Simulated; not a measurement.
# Phonons of LuH₂ under compression and expansion

LuH₂ (space group Fm3̄m, No. 225); a = 4.958 Å. Phonons computed with PBEsol in the unnamed code at this volume V and at 0.97 and 1.03 V.

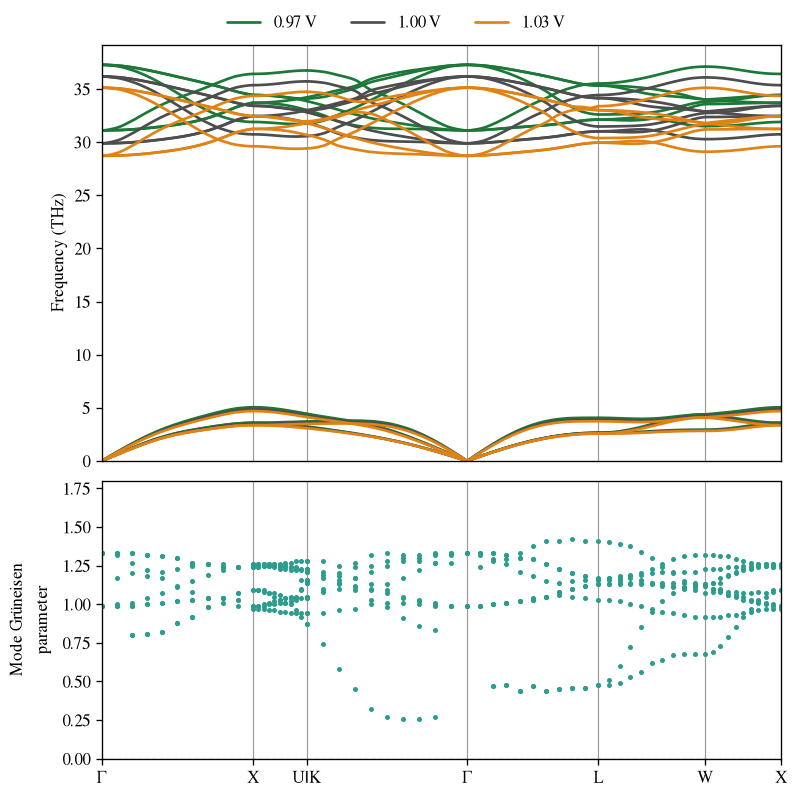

From 97 to 103 % of the volume the highest frequency goes from 37.28 THz to 35.12 THz. Every branch softens as the crystal expands. The lower panel gives the mode Grüneisen parameters, −d ln ω / d ln V, one dot for each branch and wavevector. Their median on this path is 1.11.

Measured cost of this study's runs, whether or not they are used above (unnamed code, PBEsol, LuH2, 3 atoms, cutoff 420 eV), all on 4 threads of Arm Neoverse V1, shared host:

| run | k-mesh | q-mesh | runs | wall time |
| --- | --- | --- | --- | --- |
| SCF | 6×6×6 | – | 1 | 0.55 s |
| cell relaxation | 14×14×14 | – | 1 | 7.2 s |
| cell relaxation | 16×16×16 | – | 1 | 6.9 s |
| DFPT phonons | 16×16×16 | – | 1 | 17 s |
| DFPT phonons | 16×16×16 | 4×4×4 | 3 | 9.2 to 9.4 min each |
| SCF | 16×16×16 | – | 2 | 1.9 to 2 s each |
